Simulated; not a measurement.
**Cd_i (6-fold void) (+2) in a 72-atom cell of CdS (P6_3mc)**

How does the lattice of CdS (P6_3mc) respond to Cd_i (6-fold void) at charge +2, and which states lie at the filling edge? The model is a cell of 72 host atoms with 1 Cd put in.

Method: plane-wave PAW DFT, r2SCAN; relaxation and single points of a defect supercell at fixed charge in a uniform background.

**1. Starting point**

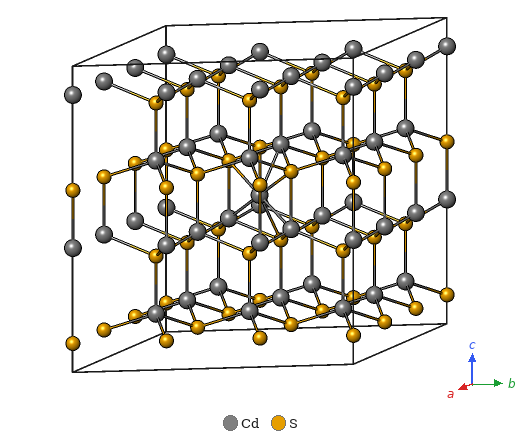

The cell as given, slightly off an axis (cadmium grey, sulfur orange). Bonds to atoms that aren't drawn are left out. Some periodic images of atoms are drawn too.

The cell holds 73 atoms: 37 Cd and 36 S. Its edges and angles: a = 12.492 Å, b = 12.492 Å, c = 13.535 Å, α = 90.0°, β = 90.0°, γ = 120.0°. It derives from CdS (space group P6_3mc). Nearest the centre at fractional (0.279, 0.721, 0.094): Cd73 at 0.00 Å, S23 at 2.44 Å, Cd17 at 2.44 Å, Cd10 at 2.44 Å, Cd42 at 2.44 Å, S12 at 2.44 Å, S44 at 2.44 Å, S15 at 3.80 Å. The cell carries charge +2.

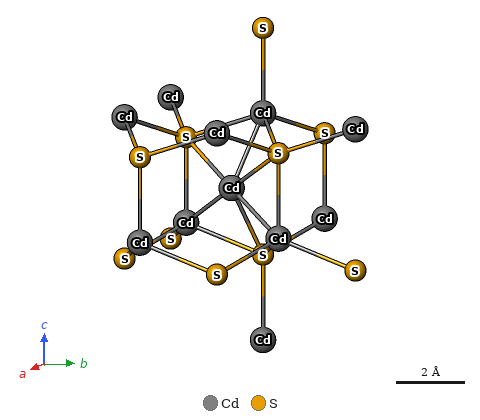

The atoms within 5 Å of the centre.

Coordinates:

```xyz
73
Lattice="12.4917 0.0000 0.0000 -6.2458 10.8181 0.0000 0.0000 0.0000 13.5350" Properties=species:S:1:pos:R:3 pbc="T T T"
Cd    2.0819    1.2020    3.3845
Cd    0.0000    2.4040    0.0007
S     2.0819    1.2020    5.9344
S     0.0000    2.4040    2.5506
Cd    2.0819    1.2020   10.1520
Cd    0.0000    2.4040    6.7682
S     2.0819    1.2020   12.7019
S     0.0000    2.4040    9.3181
Cd    0.0000    4.8080    3.3845
Cd   -2.0819    6.0101    0.0007
S     0.0000    4.8080    5.9344
S    -2.0819    6.0101    2.5506
Cd    0.0000    4.8080   10.1520
Cd   -2.0819    6.0101    6.7682
S     0.0000    4.8080   12.7019
S    -2.0819    6.0101    9.3181
Cd   -2.0819    8.4141    3.3845
Cd   -4.1639    9.6161    0.0007
S    -2.0819    8.4141    5.9344
S    -4.1639    9.6161    2.5506
Cd   -2.0819    8.4141   10.1520
Cd   -4.1639    9.6161    6.7682
S    -2.0819    8.4141   12.7019
S    -4.1639    9.6161    9.3181
Cd    6.2458    1.2020    3.3845
Cd    4.1639    2.4040    0.0007
S     6.2458    1.2020    5.9344
S     4.1639    2.4040    2.5506
Cd    6.2458    1.2020   10.1520
Cd    4.1639    2.4040    6.7682
S     6.2458    1.2020   12.7019
S     4.1639    2.4040    9.3181
Cd    4.1639    4.8080    3.3845
Cd    2.0819    6.0101    0.0007
S     4.1639    4.8080    5.9344
S     2.0819    6.0101    2.5506
Cd    4.1639    4.8080   10.1520
Cd    2.0819    6.0101    6.7682
S     4.1639    4.8080   12.7019
S     2.0819    6.0101    9.3181
Cd    2.0819    8.4141    3.3845
Cd    0.0000    9.6161    0.0007
S     2.0819    8.4141    5.9344
S     0.0000    9.6161    2.5506
Cd    2.0819    8.4141   10.1520
Cd    0.0000    9.6161    6.7682
S     2.0819    8.4141   12.7019
S     0.0000    9.6161    9.3181
Cd   10.4097    1.2020    3.3845
Cd    8.3278    2.4040    0.0007
S    10.4097    1.2020    5.9344
S     8.3278    2.4040    2.5506
Cd   10.4097    1.2020   10.1520
Cd    8.3278    2.4040    6.7682
S    10.4097    1.2020   12.7019
S     8.3278    2.4040    9.3181
Cd    8.3278    4.8080    3.3845
Cd    6.2458    6.0101    0.0007
S     8.3278    4.8080    5.9344
S     6.2458    6.0101    2.5506
Cd    8.3278    4.8080   10.1520
Cd    6.2458    6.0101    6.7682
S     8.3278    4.8080   12.7019
S     6.2458    6.0101    9.3181
Cd    6.2458    8.4141    3.3845
Cd    4.1639    9.6161    0.0007
S     6.2458    8.4141    5.9344
S     4.1639    9.6161    2.5506
Cd    6.2458    8.4141   10.1520
Cd    4.1639    9.6161    6.7682
S     6.2458    8.4141   12.7019
S     4.1639    9.6161    9.3181
Cd   -1.0196    7.8007    1.2757
```

Known beforehand: the electronic dielectric constant, (6.29, 6.29, 6.38), and the static one, (9.82, 9.82, 10.49), computed on the host (DFPT, PBEsol, on the r2SCAN cell), and a cell off the functional's own equilibrium shifts the ionic part.

The cell's shortest repeat is 12.5 Å.

**2. Relaxing the atoms, r2SCAN**

Random displacements of about 0.05 Å break the site symmetry at the start, so that the relaxation can reach a distorted minimum if there is one. Forces are taken at one point at (¼, ¼, ¼). The cell holds 2 electrons fewer than the neutral one, with a uniform background that keeps it neutral on the whole.

qp2.relax/input.yaml

```yaml
crystal:
  lattice:
    - [4.16389271, -3.0e-08, 0.0]
    - [-2.08194633, 3.60603688, 0.0]
    - [0.0, 0.0, 6.76750797]
  atoms:
    - { symbol: Cd, position: [0.66666667, 0.33333333, 0.50010522] }
    - { symbol: Cd, position: [0.33333333, 0.66666667, 0.00010522] }
    - { symbol: S, position: [0.66666667, 0.33333333, 0.87689478] }
    - { symbol: S, position: [0.33333333, 0.66666667, 0.37689478] }
  supercell: [3, 3, 2]
  defects:
    - { interstitial: { symbol: Cd, position: [0.278919, 0.721081, 0.09425] } }
total_charge: 2
basis:
  ecutwfc: 500
  xc_grid: 2
hamiltonian:
  xc: r2scan
  pseudopotentials: { kind: paw, paw: { folder: soft_1 } }
kpoints:
  mp_grid: { grid: [1, 1, 1], shift: [0.25, 0.25, 0.25] }
scf:
  occupations: { method: fixed }
  max_iter: 60
output:
  forces: true
  charged_corrections: { epsilon: [6.29, 6.29, 6.38], static_epsilon: [9.82, 9.82, 10.49] }
relax:
  f_tol: 0.02
  max_steps: 80
  random_displacement: { amplitude: 0.05, seed: 5928 }
checkpoint:
  write: "../qp2.relax.run"
  compress: false
  write_wavefunctions: true
  write_every: 100000
```

On the command line:

```
dft run input.yaml --threads 32 --pin off --max-ram 56524MiB --backend cuda --events-out ev --progress --plain --runs-dir out --max-vram 78GiB
```

Numbers of over 12 decimals in the logs are rounded to 6 here.

Log:

```text
[... repeated set-up lines and file paths are left out, and long positions are rounded to six places ...]
Engine: dft, aarch64-unknown-linux-gnu
Pseudopotentials: kind: paw
Pseudopotential: Cd, paw, valence charge 20, recommended cutoff 500 eV (meta_gga), soft_1/Cd.paw
Pseudopotential: S, paw, valence charge 6, recommended cutoff 500 eV (meta_gga), soft_1/S.paw
Functional definition: r2SCAN
  parameter k0 = 0.174
  parameter k1 = 0.065
  parameter a1 = 4.9479
  exchange = r2scan_x(k0 = k0, k1 = k1, a1 = a1)
  correlation = r2scan_c
[...]
Crystal: 73 atoms, lattice volume = 1829.073 Å³
Basis set: ecut = 500 eV, 46549 PW (Γ), exchange–correlation on 192×192×200 points (8 copies of the dense FFT grid, shifted against one another)
Bands: 573, of which v1, the nominal top of the filled ones, is band 477 counted from 1 (476 counted from 0)
Symmetry: 1 space group operations
k-points: 1
Non-local potential: Cd, projectors of the file, l = 0: 3, l = 1: 2, l = 2: 2, l = 3: 1
Non-local potential: S, projectors of the file, l = 0: 2, l = 1: 2, l = 2: 1
PAW form: soft (Blöchl's): semilocal exchange-correlation on the pseudo side does not see the compensation charge
PAW frozen core: Cd, regenerated for the run's functional (the file was generated under x = pbe(κ = 0.804, μ = 0.219515), c = pbe(β = 0.066725))
PAW frozen core: S, regenerated for the run's functional (the file was generated under x = pbe(κ = 0.804, μ = 0.219515), c = pbe(β = 0.066725))
PAW one-centre angular grid: Cd, 590 points (default); XC on 160 Gauss nodes
PAW one-centre angular grid: S, 302 points (default); XC on 160 Gauss nodes
Initial density: superposition of atomic densities (chi_scale 0.1, normalization cell, long waves kept (reshape's long-wave potential 0.16 eV rms))
Initial wavefunctions: pseudopotential atomic-orbital guess
[...]
Functional: x = r2scan, c = r2scan; τ floored in thin density (d = 2e-4 eV/Å³)
iter 1 solved again at ethr=2.02e-3 eV; its pass at ethr=3.10e-3 eV (dr2=1.93e1 eV) is discarded
SCF iter   1: F=—  HF=-338606.050168 eV  |F-HF|=—  |Δ(HF+E_count)|=         —  Δρ=3.63e-2  dr2=1.94e1  dr2_τ=4.66e-1  ethr=2.02e-3  ⟨swp⟩=1.0  Hψ=2498  notcnv=0  defer=91
preconditioner: auto → Resta (q_TF=auto, 2.448 Å⁻¹)  ε∞=4.2  [insulator: Δε(μ)=1.980 eV  Ē_g=12.443 eV  n_scr=454 (ndim 8)  ℏωp=22.3 eV  f_vac=0.079  ε∞_Penn≈4.2]
SCF iter   2: F=—  HF=-338603.484392 eV  |F-HF|=—  |Δ(HF+E_count)|=    2.57e0  Δρ=1.60e-2  dr2=3.90e0  dr2_τ=4.21e-1  ethr=2.02e-3  ⟨swp⟩=3.0  Hψ=774  notcnv=0  defer=94
[...]
SCF iter   8: F=-338604.401885 eV  HF=-338604.401885 eV  |F-HF|=6.30e-7  |Δ(HF+E_count)|=   7.40e-6  Δρ=9.58e-6  dr2=1.84e-6  dr2_τ=1.12e-7  ethr=1.05e-9  ⟨swp⟩=5.0  Hψ=1865  notcnv=0
SCF 1 converged in 8 iterations: F = -338604.401885 eV  dr2 = 1.84e-6
  greatest PAW one-centre occupation: 1.002 electrons in one spin orbital (limit 2), on the Cd atom at site 72 (counted from 0), in its partial waves of l = 0
relax step   1: F+E_penalty+E_count = -338604.40188546 eV  Δ(F+E_penalty+E_count) = +0.000e0 eV  max|allowed force component| = 3.826e0 eV/Å  Δτ_max = 0.0000 Å  (8 SCF iters, dr2 threshold 1.00e-5 eV, accepted)
[... the SCF cycles and remarks between the steps are left out from here to the last step ...]
relax step   2: F+E_penalty+E_count = -338606.48370983 eV  Δ(F+E_penalty+E_count) = -2.082e0 eV  max|allowed force component| = 1.246e0 eV/Å  Δτ_max = 0.1949 Å  (6 SCF iters, dr2 threshold 1.00e-4 eV, accepted)
relax step   3: F+E_penalty+E_count = -338607.35275083 eV  Δ(F+E_penalty+E_count) = -8.690e-1 eV  max|allowed force component| = 4.627e-1 eV/Å  Δτ_max = 0.1984 Å  (6 SCF iters, dr2 threshold 9.70e-5 eV, accepted)
relax step   4: F+E_penalty+E_count = -338607.49787850 eV  Δ(F+E_penalty+E_count) = -1.451e-1 eV  max|allowed force component| = 3.404e-1 eV/Å  Δτ_max = 0.1946 Å  (6 SCF iters, dr2 threshold 2.27e-5 eV, accepted)
relax step   5: F+E_penalty+E_count = -338607.60937486 eV  Δ(F+E_penalty+E_count) = -1.115e-1 eV  max|allowed force component| = 3.187e-1 eV/Å  Δτ_max = 0.2000 Å  (7 SCF iters, dr2 threshold 1.60e-5 eV, accepted)
relax step   6: F+E_penalty+E_count = -338607.71540415 eV  Δ(F+E_penalty+E_count) = -1.060e-1 eV  max|allowed force component| = 1.526e-1 eV/Å  Δτ_max = 0.1941 Å  (6 SCF iters, dr2 threshold 5.50e-5 eV, accepted)
relax step   7: F+E_penalty+E_count = -338607.79055014 eV  Δ(F+E_penalty+E_count) = -7.515e-2 eV  max|allowed force component| = 4.422e-2 eV/Å  Δτ_max = 0.2000 Å  (7 SCF iters, dr2 threshold 5.35e-6 eV, accepted)
relax step   8: F+E_penalty+E_count = -338607.78614291 eV  Δ(F+E_penalty+E_count) = +4.407e-3 eV  max|allowed force component| = 1.467e-1 eV/Å  Δτ_max = 0.1249 Å  (9 SCF iters, rejected (line search))
relax step   9: F+E_penalty+E_count = -338607.79924403 eV  Δ(F+E_penalty+E_count) = -8.694e-3 eV  max|allowed force component| = 2.987e-2 eV/Å  Δτ_max = 0.0605 Å  (8 SCF iters, accepted)
relax step  10: F+E_penalty+E_count = -338607.79954419 eV  Δ(F+E_penalty+E_count) = -3.002e-4 eV  max|allowed force component| = 5.945e-2 eV/Å  Δτ_max = 0.0726 Å  (8 SCF iters, accepted)
relax step  11: F+E_penalty+E_count = -338607.80317893 eV  Δ(F+E_penalty+E_count) = -3.635e-3 eV  max|allowed force component| = 1.302e-2 eV/Å  Δτ_max = 0.0237 Å  (6 SCF iters, dr2 threshold 1.61e-6 eV, accepted)
[...]
relax step  12: F+E_penalty+E_count = -338607.80317900 eV  Δ(F+E_penalty+E_count) = -6.863e-8 eV  max|allowed force component| = 1.303e-2 eV/Å  Δτ_max = 0.0000 Å  (2 SCF iters, accepted)
[...]
SCF converged after 2 iterations
[...]
- { symbol: Cd, position: [0.216587, 0.783942, 0.260176] }
    - { symbol: Cd, position: [0.109311, 0.891145, 0.000222] }
    - { symbol: S, position: [0.221224, 0.779306, 0.444387] }
    - { symbol: S, position: [0.109920, 0.890514, 0.188404] }
    - { symbol: Cd, position: [0.221698, 0.778750, 0.751259] }
    - { symbol: Cd, position: [0.109203, 0.891212, 0.504064] }
    - { symbol: S, position: [0.223634, 0.776873, 0.943903] }
    - { symbol: S, position: [0.110835, 0.889583, 0.692251] }
    - { symbol: Cd, position: [0.557430, 0.115067, 0.249753] }
    - { symbol: Cd, position: [0.438744, 0.221103, 0.001603] }
    - { symbol: S, position: [0.553596, 0.110317, 0.436435] }
    - { symbol: S, position: [0.441874, 0.221444, 0.188902] }
    - { symbol: Cd, position: [0.557166, 0.115285, 0.742747] }
    - { symbol: Cd, position: [0.442803, 0.223288, 0.496297] }
    - { symbol: S, position: [0.561673, 0.125766, 0.932808] }
    - { symbol: S, position: [0.442225, 0.221908, 0.684535] }
    - { symbol: Cd, position: [0.557891, 0.442515, 0.250351] }
    - { symbol: Cd, position: [0.455465, 0.544784, -0.011659] }
    - { symbol: S, position: [0.553642, 0.446779, 0.436835] }
    - { symbol: S, position: [0.440897, 0.559450, 0.185557] }
    - { symbol: Cd, position: [0.557324, 0.443104, 0.742299] }
    - { symbol: Cd, position: [0.443822, 0.556609, 0.504507] }
    - { symbol: S, position: [0.561808, 0.438507, 0.932470] }
    - { symbol: S, position: [0.444136, 0.556274, 0.692982] }
    - { symbol: Cd, position: [0.566105, 0.782774, 0.260301] }
    - { symbol: Cd, position: [0.453254, 0.913120, -0.010956] }
    - { symbol: S, position: [0.554673, 0.779065, 0.444439] }
    - { symbol: S, position: [0.440143, 0.881566, 0.185406] }
    - { symbol: Cd, position: [0.554477, 0.778245, 0.751937] }
    - { symbol: Cd, position: [0.443838, 0.891294, 0.504170] }
    - { symbol: S, position: [0.547492, 0.775613, 0.945058] }
    - { symbol: S, position: [0.443825, 0.889769, 0.692589] }
    - { symbol: Cd, position: [0.889922, 0.110409, 0.253618] }
    - { symbol: Cd, position: [0.779222, 0.221203, 0.001576] }
    - { symbol: S, position: [0.888789, 0.111627, 0.440500] }
    - { symbol: S, position: [0.778731, 0.221739, 0.188860] }
    - { symbol: Cd, position: [0.888252, 0.112093, 0.749613] }
    - { symbol: Cd, position: [0.776953, 0.223630, 0.496204] }
    - { symbol: S, position: [0.888638, 0.111707, 0.938647] }
    - { symbol: S, position: [0.778217, 0.222220, 0.684537] }
    - { symbol: Cd, position: [0.885455, 0.443067, 0.249690] }
    - { symbol: Cd, position: [0.779243, 0.561632, 0.001573] }
    - { symbol: S, position: [0.890209, 0.446946, 0.436398] }
    - { symbol: S, position: [0.778933, 0.558511, 0.188880] }
    - { symbol: Cd, position: [0.885162, 0.443240, 0.742814] }
    - { symbol: Cd, position: [0.777154, 0.557626, 0.496316] }
    - { symbol: S, position: [0.874744, 0.438788, 0.932877] }
    - { symbol: S, position: [0.778522, 0.558174, 0.684550] }
    - { symbol: Cd, position: [0.889832, 0.780516, 0.253282] }
    - { symbol: Cd, position: [0.776140, 0.890366, 0.000483] }
    - { symbol: S, position: [0.888622, 0.780837, 0.440269] }
    - { symbol: S, position: [0.778956, 0.890430, 0.188559] }
    - { symbol: Cd, position: [0.888047, 0.777769, 0.749668] }
    - { symbol: Cd, position: [0.777871, 0.891097, 0.504563] }
    - { symbol: S, position: [0.887937, 0.780157, 0.938628] }
    - { symbol: S, position: [0.775864, 0.889107, 0.692757] }
    - { symbol: Cd, position: [0.333688, 0.666879, 0.090356] }
```

Wall time 20 s (1 × NVIDIA GB200 with 32 threads of Arm Neoverse V2, shared host); peak memory 2.9 GiB; 47 s of CPU time.

The steps of the relaxation:

```
step  energy less that of the first step (eV)  largest force component (eV/Å)
   1                                   0.0000                          3.8260
   2                                  -2.0818                          1.2459
   3                                  -2.9509                          0.4627
   4                                  -3.0960                          0.3404
   5                                  -3.2075                          0.3187
   6                                  -3.3135                          0.1526
   7                                  -3.3887                          0.0442
   8                                  -3.3843                          0.1467
   9                                  -3.3974                          0.0299
  10                                  -3.3977                          0.0595
  11                                  -3.4013                          0.0130
  12                                  -3.4013                          0.0130
```

Relaxation step 8 was tried and not accepted.

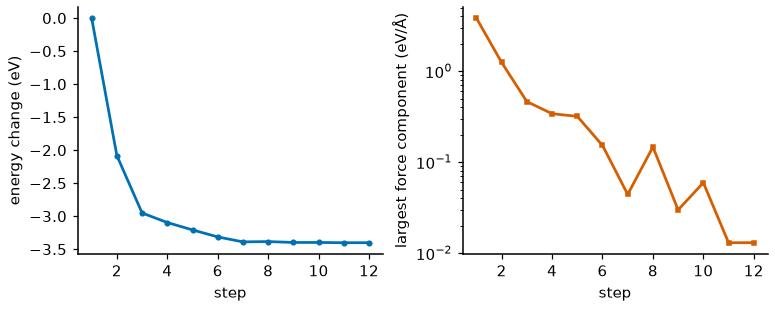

Energy and largest force along the relaxation.

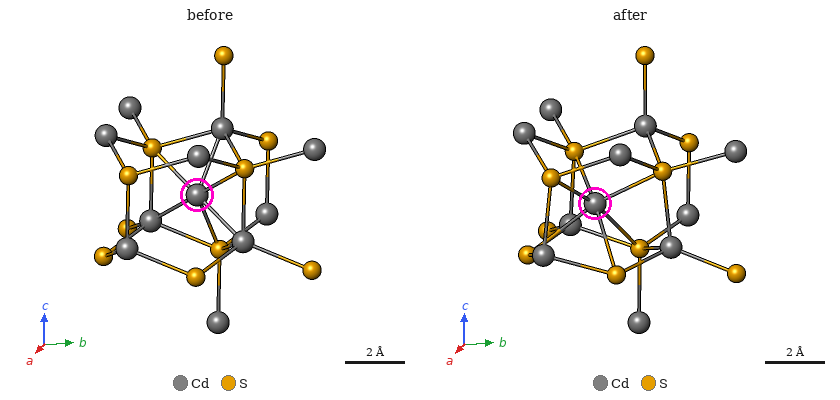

Before and after: the atoms that start within 5 Å of the centre. Cd73, which moves most, is ringed if it is among them.

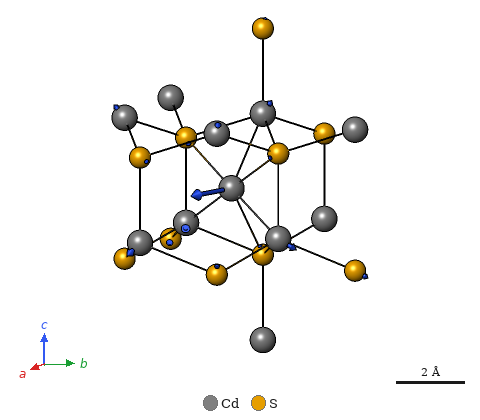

Displacements in the relaxation from the typed sites near the centre, exaggerated, the mean shift taken out; the longest in the cell stands for 1.18 Å.

The atoms that moved most (Å, from the sites as typed, ahead of the random displacement, the mean shift of all atoms taken out):

```
atom      dx      dy      dz  length
Cd73   1.023  -0.590  -0.058   1.183
Cd42  -0.041   0.259  -0.155   0.304
Cd10  -0.243  -0.093  -0.155   0.303
Cd34   0.206  -0.120  -0.164   0.289
Cd17  -0.108   0.063   0.131   0.182
 S31  -0.014   0.155  -0.082   0.176
Cd41   0.101   0.051   0.133   0.175
 Cd9   0.006  -0.113   0.133   0.175
```

The largest force component ends at 0.0130 eV/Å, within the tolerance of 0.02 eV/Å. The energy fell by 3.40 eV, counted from the randomly displaced start.

Neighbours of Cd73 at the end:

```
atom  distance (Å)
 S12         2.655
 S44         2.655
 S36         2.656
Cd34         2.978
Cd42         2.996
Cd10         2.997
 S47         3.036
 S15         3.039
 S23         3.098
```

[end of part 1 of 2]

[Logs are printed without paths, hosts, clocks, repeated set-up lines and the standing remarks that a program may print on its own settings, such as how far it seeks lower states.]

[Hosts, paths, dates, database ids (printed as entryN), source tags and the programs' standing remarks are cut or masked in the printed files.]

[A defect's name tells the site on which it was built; relaxed atoms can leave that site.]

[For some hosts the program warned that the k-mesh of the response run may be too coarse for force constants and the static dielectric constant; such warnings are not shown here.]
